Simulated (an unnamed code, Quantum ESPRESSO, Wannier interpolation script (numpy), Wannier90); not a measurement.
# MnAu: intrinsic Hall effects, part 2 of 3

How large a transverse current does the Berry curvature of MnAu drive, and how does it follow the filling?

Quantum ESPRESSO and Wannier90; PBE, plane waves, spinors with spin–orbit coupling; Wannier interpolation.

So far. Step 2 (The state with spin–orbit coupling): The run ends ferromagnetic, in the typed pattern.

## Step 7: Check of the interpolation

Level of this step: PBE plane-wave DFT on spinors with spin-orbit coupling, PseudoDojo norm-conserving fully relativistic potentials; Wannier interpolation (Wannier90).

Before any sum the model is held against the path.

The input, w.win:

```
(the same file with)
geninterp = true
```

Launch:

```bash
> OMP_NUM_THREADS=1 postw90.x w > geninterp.out
```

The log of the run:

```text
[excerpt: banners, tables of k-points and intermediate centres left out]
                                    SYSTEM
                                    ------
                              Lattice Vectors (Ang)
                    a_1     3.207758   0.000000   0.000000
                    a_2     0.000000   3.207758   0.000000
                    a_3     0.000000   0.000000   3.207758
                   Unit Cell Volume:      33.00691  (Ang^3)
                        Reciprocal-Space Vectors (Ang^-1)
                    b_1     1.958747   0.000000   0.000000
                    b_2     0.000000   1.958747   0.000000
                    b_3     0.000000   0.000000   1.958747
 *----------------------------------------------------------------------------*
 |   Site       Fractional Coordinate          Cartesian Coordinate (Ang)     |
 +----------------------------------------------------------------------------+
 | mn   1   0.50000   0.50000   0.50000   |    1.60388   1.60388   1.60388    |
 | au   1   0.00000   0.00000   0.00000   |    0.00000   0.00000   0.00000    |
 *----------------------------------------------------------------------------*
 *-------------------------------- POSTW90 -----------------------------------*
 |  Number of Wannier Functions               :                36             |
 |  Number of electrons per state             :                 1             |
 |  Scissor shift applied to conduction bands :             0.000             |
 |  Number of valence bands                   :       not defined             |
 |  Fermi energy (eV)                         :             0.000             |
 |  Output verbosity (1=low, 5=high)          :                 1             |
 |  Timing Level (1=low, 5=high)              :                 1             |
[... cut ...]
 |  Global interpolation k-points defined     :                 F             |
 *----------------------------------------------------------------------------*
 *----------------------------------------------------------------------------*
 *------------------------Generic Band Interpolation--------------------------*
 |  Compute Properties at given k-points      :                 T             |
 |  Calculate band gradients                  :                 F             |
 |  Write data into a single file             :                 T             |
 *----------------------------------------------------------------------------*
 *---------------------------------- K-MESH ----------------------------------*
 +----------------------------------------------------------------------------+
 |                    Distance to Nearest-Neighbour Shells                    |
 |                    ------------------------------------                    |
 |          Shell             Distance (Ang^-1)          Multiplicity         |
 |          -----             -----------------          ------------         |
 +----------------------------------------------------------------------------+
 | The b-vectors are chosen automatically                                     |
 | The following shells are used:                       1                     |
 +----------------------------------------------------------------------------+
 |                        Shell   # Nearest-Neighbours                        |
 |                        -----   --------------------                        |
 |                          1               6                                 |
 +----------------------------------------------------------------------------+
 | Completeness relation is fully satisfied [Eq. (B1), PRB 56, 12847 (1997)]  |
 +----------------------------------------------------------------------------+
 |                  b_k Vectors (Ang^-1) and Weights (Ang^2)                  |
 |                  ----------------------------------------                  |
 |            No.         b_k(x)      b_k(y)      b_k(z)        w_b           |
 |            ---        --------------------------------     --------        |
 +----------------------------------------------------------------------------+
 |                           b_k Directions (Ang^-1)                          |
 |                           -----------------------                          |
 |            No.           x           y           z                         |
 |            ---        --------------------------------                     |
 +----------------------------------------------------------------------------+
 Reading restart information from file w.chk :
 written on   at 19:34:29 ... done
 *---------------------------------------------------------------------------*
 |                      Generic Band Interpolation routines                  |
 *---------------------------------------------------------------------------*
 |                                All done.                                  |
 *---------------------------------------------------------------------------*
 *===========================================================================*
 *===========================================================================*
 All done: postw90 exiting
```

Hardware: 1 MPI rank of Arm Neoverse V2, shared host.

Wannier model against the run's bands. Electronic bands along the path, in eV, zero at the Fermi level; # counts the bands kept:

```
point    #13    #14    #15    #16    #17    #18   #19   #20
    Γ  -1.81  -1.67  -1.57   0.96   0.97   1.90  1.95  2.00
    X  -2.93  -2.44  -2.09  -1.97  -1.52   0.10  0.66  0.66
    M  -1.38  -1.33  -1.19  -1.04  -0.70  -0.29  1.29  1.93
    Γ  -1.81  -1.67  -1.57   0.96   0.97   1.90  1.95  2.00
    R  -2.17  -1.45  -1.24  -1.02   2.32   2.32  3.12  3.15
    X  -2.93  -2.44  -2.09  -1.97  -1.52   0.10  0.66  0.66
```

The same for DFT:

```csv
point,#13,#14,#15,#16,#17,#18,#19,#20
Γ,-1.81,-1.67,-1.57,0.96,0.97,1.90,1.95,2.00
X,-2.93,-2.44,-2.09,-1.97,-1.52,0.10,0.66,0.66
M,-1.38,-1.33,-1.19,-1.04,-0.70,-0.29,1.29,1.93
Γ,-1.81,-1.67,-1.57,0.96,0.97,1.90,1.95,2.00
R,-2.17,-1.45,-1.24,-1.02,2.32,2.32,3.12,3.15
X,-2.93,-2.44,-2.09,-1.97,-1.52,0.10,0.66,0.66
```

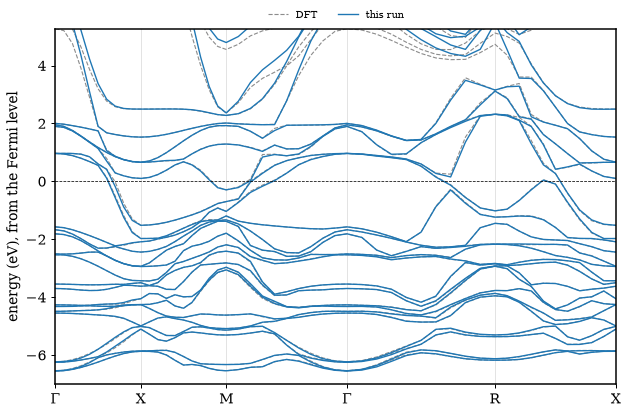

Electronic bands along the path; dashed: DFT.

Read from the output:

```yaml
miss_along_the_path_near_the_fermi_energy_r_m_s: 0.0263 eV
miss_along_the_path_near_the_fermi_energy_largest: 0.1711 eV
```

## Step 8: Hall conductivity by postw90

postw90 sums the same curvature point by point at zero temperature, here on a coarse mesh as a check of size and sign.

The input, w.win:

```
(the same file with)
berry = true
berry_task = ahc
berry_kmesh = 12 12 12
berry_curv_adpt_kmesh = 5
berry_curv_adpt_kmesh_thresh = 200
fermi_energy_min = 16.5386
fermi_energy_max = 18.5386
fermi_energy_step = 0.1
```

Launch:

```bash
> OMP_NUM_THREADS=1 mpirun -n 2 postw90.x w > ahc.out
```

The log of the run:

```text
[excerpt: banners, tables of k-points and intermediate centres left out]
                                    SYSTEM
                                    ------
                              Lattice Vectors (Ang)
                    a_1     3.207758   0.000000   0.000000
                    a_2     0.000000   3.207758   0.000000
                    a_3     0.000000   0.000000   3.207758
                   Unit Cell Volume:      33.00691  (Ang^3)
                        Reciprocal-Space Vectors (Ang^-1)
                    b_1     1.958747   0.000000   0.000000
                    b_2     0.000000   1.958747   0.000000
                    b_3     0.000000   0.000000   1.958747
 *----------------------------------------------------------------------------*
 |   Site       Fractional Coordinate          Cartesian Coordinate (Ang)     |
 +----------------------------------------------------------------------------+
 | mn   1   0.50000   0.50000   0.50000   |    1.60388   1.60388   1.60388    |
 | au   1   0.00000   0.00000   0.00000   |    0.00000   0.00000   0.00000    |
 *----------------------------------------------------------------------------*
 *-------------------------------- POSTW90 -----------------------------------*
 |  Number of Wannier Functions               :                36             |
 |  Number of electrons per state             :                 1             |
 |  Scissor shift applied to conduction bands :             0.000             |
 |  Number of valence bands                   :       not defined             |
 |  Fermi energy     :      21 steps from   16.539 to   18.539 eV             |
 |  Output verbosity (1=low, 5=high)          :                 1             |
 |  Timing Level (1=low, 5=high)              :                 1             |
[... cut ...]
 ==========   -16.6421    37.4078  -442.9690
 Fermi energy (ev):   17.5386
  Points triggering refinement:    0( 0.00%)
 AHC (S/cm)       x          y          z
 ==========   -16.6863    12.0023  -404.4178
 Fermi energy (ev):   17.6386
  Points triggering refinement:    0( 0.00%)
 AHC (S/cm)       x          y          z
 ==========     8.4921   -14.1946   410.8675
 Fermi energy (ev):   17.7386
  Points triggering refinement:    5( 0.29%)
 AHC (S/cm)       x          y          z
 ==========    63.5735   -98.9498   611.9873
 Fermi energy (ev):   17.8386
  Points triggering refinement:    0( 0.00%)
 AHC (S/cm)       x          y          z
 ==========    56.8532   -91.8245  -940.2674
 Fermi energy (ev):   17.9386
  Points triggering refinement:    0( 0.00%)
 AHC (S/cm)       x          y          z
 ==========   -13.8775    -0.8304 -1044.2372
 Fermi energy (ev):   18.0386
  Points triggering refinement:    0( 0.00%)
 AHC (S/cm)       x          y          z
 ==========    -9.2784     4.4248  -433.5875
 Fermi energy (ev):   18.1386
  Points triggering refinement:    0( 0.00%)
 AHC (S/cm)       x          y          z
 ==========   -17.3280   -27.8573  -936.6439
 Fermi energy (ev):   18.2386
  Points triggering refinement:    0( 0.00%)
 AHC (S/cm)       x          y          z
 ==========   -10.5396    -2.2892  -143.9476
 Fermi energy (ev):   18.3386
  Points triggering refinement:    2( 0.12%)
 AHC (S/cm)       x          y          z
 ==========   -87.8222   -61.2866  -515.4252
 Fermi energy (ev):   18.4386
  Points triggering refinement:    8( 0.46%)
 AHC (S/cm)       x          y          z
 ==========   -12.0135    -6.5010     2.8723
 Fermi energy (ev):   18.5386
  Points triggering refinement:    0( 0.00%)
 AHC (S/cm)       x          y          z
 ==========    18.3675   -20.9649    61.6479
 *===========================================================================*
 *===========================================================================*
 All done: postw90 exiting
```

T = 0 K, mesh [12, 12, 12]. Anomalous Hall conductivity against shift of the Fermi energy, zero at the Fermi energy typed for the model:

| shift of the Fermi energy (eV) | yz (S/cm) | zx (S/cm) | xy (S/cm) |
| --- | --- | --- | --- |
| -1.000 | 5.5 | 4.3 | 199 |
| -0.900 | 26.9 | -19.1 | 28.6 |
| -0.800 | -11.6 | 22.7 | -288 |
| -0.700 | -12.3 | 21.9 | -495 |
| -0.600 | -2.9 | -13.7 | -418 |
| -0.500 | 28.3 | -39.6 | -900 |
| -0.400 | -138 | 25.5 | -906 |
| -0.300 | -14.3 | 38.1 | -181 |
| -0.200 | 4.5 | 22.7 | -620 |
| -0.100 | -16.6 | 37.4 | -443 |
| 0.000 | -16.7 | 12 | -404 |
| 0.100 | 8.5 | -14.2 | 411 |
| 0.200 | 63.6 | -98.9 | 612 |
| 0.300 | 56.9 | -91.8 | -940 |
| 0.400 | -13.9 | -0.8 | -1044 |
| 0.500 | -9.3 | 4.4 | -434 |
| 0.600 | -17.3 | -27.9 | -937 |
| 0.700 | -10.5 | -2.3 | -144 |
| 0.800 | -87.8 | -61.3 | -515 |
| 0.900 | -12 | -6.5 | 2.9 |
| 1.000 | 18.4 | -21 | 61.6 |

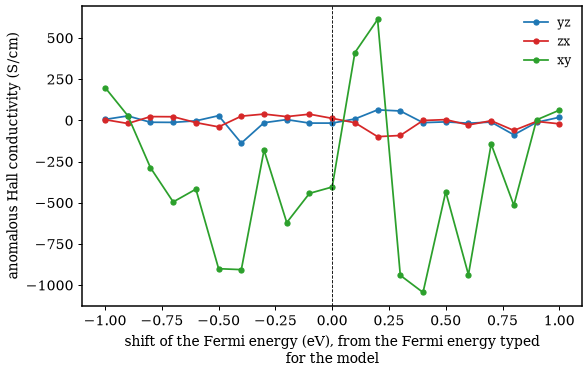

Anomalous Hall conductivity against shift of the Fermi energy.

The scan is centred on the Fermi energy typed for the model. At zero temperature and on this coarse mesh it is a rough check: at zero shift it gives (-17, 12, -404) S/cm, and the dense sum at 300 K, made further on, gives (0, 0, -246). The two lie far apart, so the check confirms nothing.

(Part 2 of 3 ends here.)

[Logs and program files are shortened in this print: banners, set-up blocks, solver, clock and traceback lines can be left out without a mark of their own.]

[Logs are printed without paths, hosts, clocks, repeated set-up lines and the standing remarks that a program may print on its own settings, such as how far it seeks lower states.]

[Hosts, paths, dates, database ids (printed as entryN), source tags and the programs' standing remarks are cut or masked in the printed files.]

[Where a cell is said to come from a database of computed structures, the database is the Materials Project.]

[Lattice constants of own cells that a recipe calls measured were typed without a cited source.]

[This study's Quantum ESPRESSO runs used version 7.5.]
